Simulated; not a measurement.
## Fermi-contact shifts in Li2FeP2O7

How far does Fe shift the 7Li, 31P and 17O resonances of Li2FeP2O7 at 298 K?

Main program and level: unnamed code; DFT, PBEsol+U, plane-wave PAW, default files (PAW set soft_2), collinear spin, scalar-relativistic.

## 1. Starting point

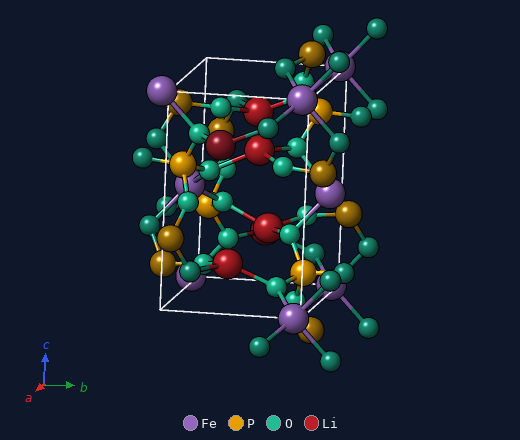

The cell as given, slightly off an axis (iron purple, phosphorus orange, oxygen teal, lithium red). Some periodic images of atoms are drawn too.

The cell is a computed entry of the Materials Project; it need not be the form that is stable at ambient conditions. The atoms were relaxed beforehand at this level of theory at fixed cell, with all moments parallel.

## 2. All moments parallel

With all Fe moments parallel, the spin density at each nucleus is that of the fully magnetised paramagnet. A Hubbard U holds the open shell closer to the ion than the plain functional does, which changes how much spin reaches the ligands.

File input.yaml:

```yaml
crystal:
  lattice:
    - [7.7899845916, 0.0, 0.0]
    - [0.0, 5.0865340002, 0.0]
    - [-0.0990684287, 0.0, 7.8960635687]
  atoms:
    - { symbol: Fe, position: [0.0, 0.9509414151, 0.0], spin: 4.0 }
    - { symbol: Fe, position: [0.5, 1.0459844786, 0.5], spin: 4.0 }
    - { symbol: P, position: [0.8708316574, 0.0878500574, 0.6494975412] }
    - { symbol: P, position: [0.6299186438, 0.9122942071, 0.1507774749] }
    - { symbol: P, position: [0.3700813562, 0.9122942071, 0.8492225251] }
    - { symbol: P, position: [0.1291683426, 0.0878500574, 0.3505024588] }
    - { symbol: O, position: [0.9537099808, 0.2152521455, 0.8084991173] }
    - { symbol: O, position: [0.7992841635, 0.7690114289, 0.1060193235] }
    - { symbol: O, position: [0.7018912946, 0.2337280954, 0.6027363685] }
    - { symbol: O, position: [0.5491987792, 0.784727644, 0.3089650547] }
    - { symbol: O, position: [0.4508012208, 0.784727644, 0.6910349453] }
    - { symbol: O, position: [0.2981087054, 0.2337280954, 0.3972636315] }
    - { symbol: O, position: [0.2007158365, 0.7690114289, 0.8939806765] }
    - { symbol: O, position: [0.0462900192, 0.2152521455, 0.1915008827] }
    - { symbol: O, position: [0.8496664219, 0.7952189119, 0.664554265] }
    - { symbol: O, position: [0.6483685516, 0.2053479699, 0.1651313732] }
    - { symbol: O, position: [0.3516314484, 0.2053479699, 0.8348686268] }
    - { symbol: O, position: [0.1503335781, 0.7952189119, 0.335445735] }
    - { symbol: O, position: [0.5, 0.8277278756, 0.0] }
    - { symbol: O, position: [0.0, 0.1679885562, 0.5] }
    - { symbol: Li, position: [0.8370307253, 0.4260863901, 0.203974433] }
    - { symbol: Li, position: [0.6614791788, 0.574154487, 0.7020375909] }
    - { symbol: Li, position: [0.3385208212, 0.574154487, 0.2979624091] }
    - { symbol: Li, position: [0.1629692747, 0.4260863901, 0.796025567] }
magnetization:
  spin_polarized: true
kpoints:
  mp_grid: { grid: [3, 5, 3] }
scf:
  lower_state_search: "off"
  occupations: { method: fermi_dirac, width: 0.02 }
hamiltonian:
  xc: pbesol
  hubbard: [{ species: Fe, l: d, u_eff: 4 }]
output:
  efg:
    contact_densities: true
    quadrupole_moments_barn: { O: -0.02558, Li: -0.0401 }
  forces: false
  write_density: true
  write_potential: true
  elf: true
  volumetric_format: npy
```

Launch:

```
$ dft run input.yaml --threads 4 --pin off --max-ram 16384MiB --backend cpu --events-out ev --progress --plain --runs-dir out
```

Numbers of over 12 decimals in the logs are rounded to 6 here.

Output:

```text
[a pick of lines, long numbers rounded; other set-up, energy and force rows are left out]
Functional definition: PBEsol
Crystal: 24 atoms, lattice volume = 312.874 Å³
Basis set: ecut = 420 eV, 6153 PW (Γ)
Symmetry: 2 space group operations
Magnetic group: BNS 3.1 (UNI 8), of the structure as read, at distance tolerance 6.8e-5 Å
k-points: 15 of 45 (time reversal used)
Functional: x = pbesol(κ = 0.804, μ = 0.123457), c = pbesol(β = 0.046)
SCF iter   1: F=—  HF=-20569.447052 eV  |F-HF|=—  |Δ(HF+E_count)|=         —  Δρ=2.93e-1 (↑8.66e-2 ↓2.93e-1)  dr2=5.43e2  dr2_m=3.86e1  M=0.000 μB ∫|m|=0.554 μB  β_m=0.30  ethr=3.10e-3  ⟨swp⟩=7.1  Hψ=14297  notcnv=0  defer=154
preconditioner: auto → Resta (q_TF=auto, 2.408 Å⁻¹)  ε∞=3.3  [insulator: Δε(μ)=0.420 eV  Ē_g=15.481 eV  σ=0.020 eV  W_gap=1.00  n_scr=68 (ndim 8)  ℏωp=23.4 eV  f_vac=0.049  D(μ)=0.00/eV (n_scr^D=0)  ε∞_Penn≈3.3]
SCF iter   2: F=—  HF=-20558.160223 eV  |F-HF|=—  |Δ(HF+E_count)|=    1.13e1  Δρ=1.14e-1 (↑1.08e-1 ↓1.14e-1)  dr2=1.26e2  dr2_m=3.72e-1  M=9.884 μB ∫|m|=9.934 μB  β_m=0.30  ethr=3.10e-3  ⟨swp⟩=8.3  Hψ=10396  notcnv=0  defer=559
preconditioner: auto → Kerker (q_TF=auto, 2.408 Å⁻¹)  [metal: Δε(μ)=0.029 eV  Ē_g=12.423 eV  σ=0.020 eV  W_gap=0.35  n_scr=68 (ndim 8)  ℏωp=20.6 eV  f_vac=0.057  D(μ)=3.55/eV (n_scr^D=10)]
SCF iter   3: F=—  HF=-20534.855137 eV  |F-HF|=—  |Δ(HF+E_count)|=    2.33e1  Δρ=4.99e-2 (↑4.04e-2 ↓4.99e-2)  dr2=1.85e1  dr2_m=3.98e-1  M=8.317 μB ∫|m|=8.398 μB  β_m=0.30  ethr=3.10e-3  ⟨swp⟩=5.1  Hψ=6919  notcnv=0  defer=558
SCF iter   4: F=—  HF=-20533.138325 eV  |F-HF|=—  |Δ(HF+E_count)|=    1.72e0  Δρ=3.28e-2 (↑2.43e-2 ↓3.28e-2)  dr2=5.55e0  dr2_m=6.05e-1  M=8.000 μB ∫|m|=8.010 μB  β_m=0.30  ethr=3.10e-3  ⟨swp⟩=4.5  Hψ=6552  notcnv=0  defer=559
SCF iter   5: F=—  HF=-20533.008082 eV  |F-HF|=—  |Δ(HF+E_count)|=   1.30e-1  Δρ=1.91e-2 (↑1.13e-2 ↓1.91e-2)  dr2=1.37e0  dr2_m=3.00e-1  M=8.000 μB ∫|m|=8.021 μB  β_m=0.44  ethr=3.10e-3  ⟨swp⟩=3.0  Hψ=5453  notcnv=0  defer=626
SCF iter   6: F=—  HF=-20533.809396 eV  |F-HF|=—  |Δ(HF+E_count)|=   8.01e-1  Δρ=8.41e-3 (↑5.05e-3 ↓8.41e-3)  dr2=4.54e-1  dr2_m=5.23e-2  M=8.000 μB ∫|m|=8.026 μB  β_m=0.58  ethr=9.26e-4  ⟨swp⟩=2.9  Hψ=3726  notcnv=0  defer=611
SCF iter   7: F=—  HF=-20533.998443 eV  |F-HF|=—  |Δ(HF+E_count)|=   1.89e-1  Δρ=2.20e-3 (↑1.99e-3 ↓2.20e-3)  dr2=1.15e-1  dr2_m=5.74e-4  M=8.000 μB ∫|m|=8.030 μB  β_m=0.73  ethr=3.07e-4  ⟨swp⟩=3.2  Hψ=4245  notcnv=0  defer=612
preconditioner: auto → Resta (q_TF=auto, 2.408 Å⁻¹)  ε∞=3.4  [insulator: Δε(μ)=3.634 eV  Ē_g=15.156 eV  σ=0.020 eV  W_gap=1.00  n_scr=68 (ndim 8)  ℏωp=23.4 eV  f_vac=0.159  D(μ)=0.00/eV (n_scr^D=0)  ε∞_Penn≈3.4]
SCF iter   8: F=—  HF=-20534.023935 eV  |F-HF|=—  |Δ(HF+E_count)|=   2.55e-2  Δρ=1.56e-3 (↑1.42e-3 ↓1.56e-3)  dr2=3.13e-2  dr2_m=5.22e-4  M=8.000 μB ∫|m|=8.030 μB  β_m=0.84  ethr=7.80e-5  ⟨swp⟩=3.8  Hψ=4375  notcnv=0  defer=612
SCF iter   9: F=—  HF=-20534.042697 eV  |F-HF|=—  |Δ(HF+E_count)|=   1.88e-2  Δρ=8.40e-4 (↑6.29e-4 ↓8.40e-4)  dr2=3.88e-3  dr2_m=3.26e-4  M=8.000 μB ∫|m|=8.029 μB  β_m=0.92  ethr=2.11e-5  ⟨swp⟩=4.2  Hψ=4936  notcnv=0  defer=612
SCF iter  10: F=—  HF=-20534.046193 eV  |F-HF|=—  |Δ(HF+E_count)|=   3.50e-3  Δρ=7.20e-4 (↑4.14e-4 ↓7.20e-4)  dr2=1.89e-3  dr2_m=2.79e-4  M=8.000 μB ∫|m|=8.029 μB  β_m=0.96  ethr=2.62e-6  ⟨swp⟩=2.9  Hψ=5151  notcnv=0  defer=612
[...]
SCF iter  15: F=—  HF=-20534.053999 eV  |F-HF|=—  |Δ(HF+E_count)|=   4.09e-4  Δρ=1.72e-4 (↑1.03e-4 ↓1.72e-4)  dr2=9.88e-5  dr2_m=1.64e-5  M=8.000 μB ∫|m|=8.028 μB  β_m=0.98  ethr=2.01e-7  ⟨swp⟩=3.0  Hψ=5379  notcnv=0  defer=608
SCF iter  16: F=—  HF=-20534.054561 eV  |F-HF|=—  |Δ(HF+E_count)|=   5.62e-4  Δρ=1.44e-4 (↑8.75e-5 ↓1.44e-4)  dr2=6.56e-5  dr2_m=1.17e-5  M=8.000 μB ∫|m|=8.028 μB  β_m=0.99  ethr=6.67e-8  ⟨swp⟩=2.9  Hψ=5099  notcnv=0  defer=608
SCF iter  17: F=—  HF=-20534.054681 eV  |F-HF|=—  |Δ(HF+E_count)|=   1.20e-4  Δρ=1.33e-4 (↑1.06e-4 ↓1.33e-4)  dr2=9.05e-5  dr2_m=7.30e-6  M=8.000 μB ∫|m|=8.028 μB  β_m=0.96  ethr=4.44e-8  ⟨swp⟩=3.0  Hψ=4979  notcnv=0  defer=608
SCF iter  18: F=—  HF=-20534.054762 eV  |F-HF|=—  |Δ(HF+E_count)|=   8.16e-5  Δρ=1.12e-4 (↑9.64e-5 ↓1.12e-4)  dr2=8.35e-5  dr2_m=2.87e-6  M=8.000 μB ∫|m|=8.028 μB  β_m=0.83  ethr=4.44e-8  ⟨swp⟩=2.9  Hψ=4901  notcnv=0  defer=608
SCF iter  19: F=—  HF=-20534.054796 eV  |F-HF|=—  |Δ(HF+E_count)|=   3.33e-5  Δρ=4.39e-5 (↑4.39e-5 ↓3.68e-5)  dr2=1.19e-5  dr2_m=6.58e-7  M=8.000 μB ∫|m|=8.028 μB  β_m=0.77  ethr=4.44e-8  ⟨swp⟩=3.0  Hψ=4767  notcnv=0  defer=608
SCF iter  20: F=—  HF=-20534.054801 eV  |F-HF|=—  |Δ(HF+E_count)|=   5.38e-6  Δρ=1.40e-5 (↑1.19e-5 ↓1.40e-5)  dr2=2.08e-6  dr2_m=4.44e-8  M=8.000 μB ∫|m|=8.028 μB  β_m=0.80  ethr=8.04e-9  ⟨swp⟩=2.8  Hψ=4716  notcnv=0  defer=608
SCF iter  21: F=—  HF=-20534.054804 eV  |F-HF|=—  |Δ(HF+E_count)|=   2.54e-6  Δρ=9.22e-6 (↑7.88e-6 ↓9.22e-6)  dr2=7.19e-7  dr2_m=2.05e-8  M=8.000 μB ∫|m|=8.028 μB  β_m=0.76  ethr=1.40e-9  ⟨swp⟩=2.8  Hψ=4739  notcnv=0  defer=608
SCF iter  22: F=—  HF=-20534.054804 eV  |F-HF|=—  |Δ(HF+E_count)|=   2.76e-7  Δρ=7.04e-6 (↑5.30e-6 ↓7.04e-6)  dr2=3.07e-7  dr2_m=1.84e-8  M=8.000 μB ∫|m|=8.028 μB  β_m=0.74  ethr=4.86e-10  ⟨swp⟩=2.6  Hψ=4700  notcnv=0  defer=608
[...]
atom   6  P  V_zz =    +5.514184   η = 0.4497   by run symmetry: allowed
            electrostatic potential = -1487.009478 V   contact ρ = 15950.091123 e/Å³   contact ρ_s (e/Å³): all electrons +0.094840, valence +0.093691
  atom   7  O  V_zz =    +8.428643   η = 0.3567   by run symmetry: allowed   C_q = -5.2133 MHz
            electrostatic potential = -618.170629 V   contact ρ = 2142.505115 e/Å³   contact ρ_s (e/Å³): all electrons +0.332840, valence +0.387683
  atom   8  O  V_zz =    +9.187181   η = 0.3809   by run symmetry: allowed   C_q = -5.6825 MHz
            electrostatic potential = -618.046932 V   contact ρ = 2142.016561 e/Å³   contact ρ_s (e/Å³): all electrons +0.257465, valence +0.305635
  atom   9  O  V_zz =    +9.079145   η = 0.3713   by run symmetry: allowed   C_q = -5.6156 MHz
            electrostatic potential = -618.036809 V   contact ρ = 2142.043565 e/Å³   contact ρ_s (e/Å³): all electrons +0.257739, valence +0.307667
  atom  10  O  V_zz =    +8.515345   η = 0.3283   by run symmetry: allowed   C_q = -5.2669 MHz
            electrostatic potential = -618.164310 V   contact ρ = 2142.470236 e/Å³   contact ρ_s (e/Å³): all electrons +0.327666, valence +0.382104
  atom  11  O  V_zz =    +8.515345   η = 0.3283   by run symmetry: allowed   C_q = -5.2669 MHz
            electrostatic potential = -618.164310 V   contact ρ = 2142.470236 e/Å³   contact ρ_s (e/Å³): all electrons +0.327666, valence +0.382104
  atom  12  O  V_zz =    +9.079145   η = 0.3713   by run symmetry: allowed   C_q = -5.6156 MHz
            electrostatic potential = -618.036809 V   contact ρ = 2142.043565 e/Å³   contact ρ_s (e/Å³): all electrons +0.257739, valence +0.307667
  atom  13  O  V_zz =    +9.187181   η = 0.3809   by run symmetry: allowed   C_q = -5.6825 MHz
            electrostatic potential = -618.046932 V   contact ρ = 2142.016561 e/Å³   contact ρ_s (e/Å³): all electrons +0.257465, valence +0.305635
  atom  14  O  V_zz =    +8.428643   η = 0.3567   by run symmetry: allowed   C_q = -5.2133 MHz
            electrostatic potential = -618.170629 V   contact ρ = 2142.505115 e/Å³   contact ρ_s (e/Å³): all electrons +0.332840, valence +0.387683
  atom  15  O  V_zz =    +7.753507   η = 0.0907   by run symmetry: allowed   C_q = -4.7957 MHz
            electrostatic potential = -618.846095 V   contact ρ = 2143.370198 e/Å³   contact ρ_s (e/Å³): all electrons +0.041830, valence +0.054235
  atom  16  O  V_zz =    +7.739956   η = 0.0838   by run symmetry: allowed   C_q = -4.7873 MHz
            electrostatic potential = -618.875064 V   contact ρ = 2143.366808 e/Å³   contact ρ_s (e/Å³): all electrons +0.038441, valence +0.050024
  atom  17  O  V_zz =    +7.739956   η = 0.0838   by run symmetry: allowed   C_q = -4.7873 MHz
            electrostatic potential = -618.875064 V   contact ρ = 2143.366808 e/Å³   contact ρ_s (e/Å³): all electrons +0.038441, valence +0.050024
  atom  18  O  V_zz =    +7.753507   η = 0.0907   by run symmetry: allowed   C_q = -4.7957 MHz
            electrostatic potential = -618.846095 V   contact ρ = 2143.370198 e/Å³   contact ρ_s (e/Å³): all electrons +0.041830, valence +0.054235
  atom  19  O  V_zz =   +14.324281   η = 0.1840   by run symmetry: allowed   C_q = -8.8599 MHz
            electrostatic potential = -617.081352 V   contact ρ = 2140.443717 e/Å³   contact ρ_s (e/Å³): all electrons +0.085095, valence +0.089426
  atom  20  O  V_zz =   +14.500372   η = 0.1627   by run symmetry: allowed   C_q = -8.9688 MHz
            electrostatic potential = -617.037646 V   contact ρ = 2140.345289 e/Å³   contact ρ_s (e/Å³): all electrons +0.086125, valence +0.090637
  atom  21  Li V_zz =    +0.297847   η = 0.1117   by run symmetry: allowed   C_q = -0.2888 MHz
            electrostatic potential = -166.606434 V   contact ρ = 92.995025 e/Å³   contact ρ_s (e/Å³): all electrons +0.000758, valence +0.000749
  atom  22  Li V_zz =    +0.301271   η = 0.0885   by run symmetry: allowed   C_q = -0.2921 MHz
            electrostatic potential = -166.565442 V   contact ρ = 92.990254 e/Å³   contact ρ_s (e/Å³): all electrons +0.000477, valence +0.000471
  atom  23  Li V_zz =    +0.301271   η = 0.0885   by run symmetry: allowed   C_q = -0.2921 MHz
            electrostatic potential = -166.565442 V   contact ρ = 92.990254 e/Å³   contact ρ_s (e/Å³): all electrons +0.000477, valence +0.000471
  atom  24  Li V_zz =    +0.297847   η = 0.1117   by run symmetry: allowed   C_q = -0.2888 MHz
            electrostatic potential = -166.606434 V   contact ρ = 92.995025 e/Å³   contact ρ_s (e/Å³): all electrons +0.000758, valence +0.000749
--- Band table (eV; the first three rows and the last of 30) ---
  k-point 0 ↑: bands = ["-84.5377", "-84.5123", "-51.7591", "-51.7361", "-50.2974", "-50.2714", "-50.1156", "-50.0382", "-39.4922", "-39.4920", "-39.4562", "-39.4561", "-18.2446", "-18.1777", "-17.0619", "-17.0071", "-15.7675", "-15.6735", "-15.2151", "-15.1203", "-15.0724", "-15.0499", "-14.7084", "-14.6535", "-14.6398", "-14.6110", "-7.3133", "-7.2734", "-4.5058", "-4.1234", "-3.5949", "-3.3535", "-3.0296", "-2.973 [...]
  k-point 1 ↑: bands = ["-84.5377", "-84.5123", "-51.7591", "-51.7361", "-50.2974", "-50.2714", "-50.1156", "-50.0382", "-39.4922", "-39.4920", "-39.4562", "-39.4561", "-18.2245", "-18.1905", "-17.0652", "-17.0286", "-15.7397", "-15.6858", "-15.1882", "-15.1407", "-15.0667", "-15.0547", "-14.6978", "-14.6713", "-14.6308", "-14.6131", "-7.3411", "-7.3010", "-4.3459", "-4.1403", "-3.5732", "-3.4648", "-3.0605", "-2.961 [...]
  k-point 2 ↑: bands = ["-84.5377", "-84.5123", "-51.7591", "-51.7361", "-50.2974", "-50.2714", "-50.1156", "-50.0382", "-39.4921", "-39.4921", "-39.4562", "-39.4561", "-18.2396", "-18.1720", "-17.0555", "-16.9954", "-15.7638", "-15.6703", "-15.2126", "-15.1243", "-15.0678", "-15.0509", "-14.7276", "-14.6702", "-14.6589", "-14.6308", "-7.3192", "-7.2804", "-4.4848", "-4.1572", "-3.6066", "-3.3407", "-3.0418", "-2.848 [...]
  k-point 14 ↓: bands = ["-80.3720", "-80.3489", "-47.0085", "-46.9940", "-46.4983", "-46.4941", "-46.4207", "-46.3729", "-39.4918", "-39.4916", "-39.4558", "-39.4556", "-18.1721", "-18.1499", "-16.9925", "-16.9618", "-15.6687", "-15.6270", "-15.0830", "-15.0426", "-14.9812", "-14.9625", "-14.7038", "-14.6799", "-14.6583", "-14.6406", "-7.3177", "-7.2789", "-3.9955", "-3.9203", "-3.2776", "-3.2539", "-2.7445", "-2.70 [...]
Occupation matrices written to <dir>
[key lines of the parts left out:]
SCF converged after 24 iterations
Magnetization: 8.0000 μB (78.0000 up, 70.0000 down)
Free energy (F): -20534.054804 eV
Fermi energy:    5.108575 eV
```

Elapsed: 80 s, on 4 threads of Arm Neoverse V2, shared host; peak memory 1.5 GiB; 5.2 min of CPU time.

The cell holds 8.00 μB on 2 Fe, so S = 2.00. The contact field is B = (2μ₀/3) μB ρ_s, 7.769 T for 1 e/Å³, and A_iso = γB/(2πS) sums over all ions. The valence part leaves out the polarisation of the shells that the files keep in the core (H has none; for Li and Na most or all inner electrons count as valence):

```tsv
site	atom	atoms in cell	links to Fe	field (T)	valence part (T)	A_iso (MHz)
Li(1)	21	2	2 Fe through links of 105° (1) and 118° (1)	0.00589	0.00582	0.0487
Li(2)	22	2	2 Fe through links of 103° (1) and 117° (1)	0.00371	0.00366	0.0307
P(1)	3	2	2 Fe through links of 113 to 122° (2)	0.737	0.728	6.36
P(2)	4	2	2 Fe through links of 114° (1) and 123° (1)	0.759	0.749	6.55
O(1)	7	2	bonded to 1 Fe at 2.05 Å	2.59	3.01	-7.47
O(2)	8	4	bonded to 1 Fe at 2.01 Å	2.00	2.37	-5.78
O(3)	10	2	bonded to 1 Fe at 2.05 Å	2.55	2.97	-7.35
O(4)	15	2	nearest Fe at 2.99 Å	0.325	0.421	-0.938
O(5)	16	2	nearest Fe at 3.01 Å	0.299	0.389	-0.862
O(6)	19	1	no Fe within 3.2 Å	0.661	0.695	-1.91
O(7)	20	1	no Fe within 3.2 Å	0.669	0.704	-1.93
```

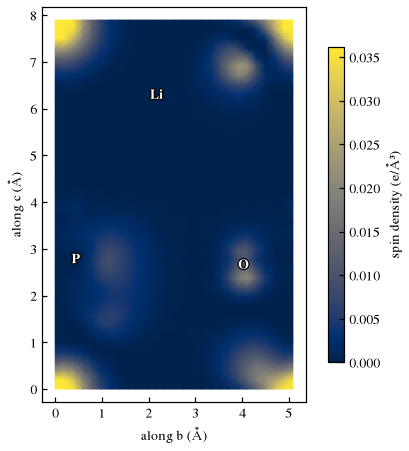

Spin density in the bc plane at fractional x = 0.150, with atoms of P and O and Li within 0.2 Å of it.

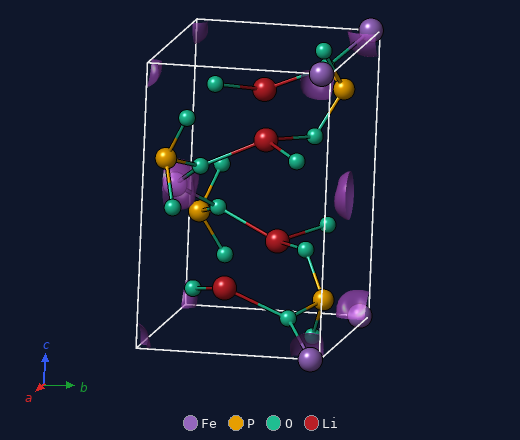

Surface of spin density = 0.59 e/Å³, which holds about 70 % of the integral of its size. Bonds to atoms that aren't drawn are left out.

[end of part 1 of 2]

[Logs are printed without paths, hosts, clocks, repeated set-up lines and the standing remarks that a program may print on its own settings, such as how far it seeks lower states.]

[Hosts, paths, dates, database ids (printed as entryN), source tags and the programs' standing remarks are cut or masked in the printed files.]
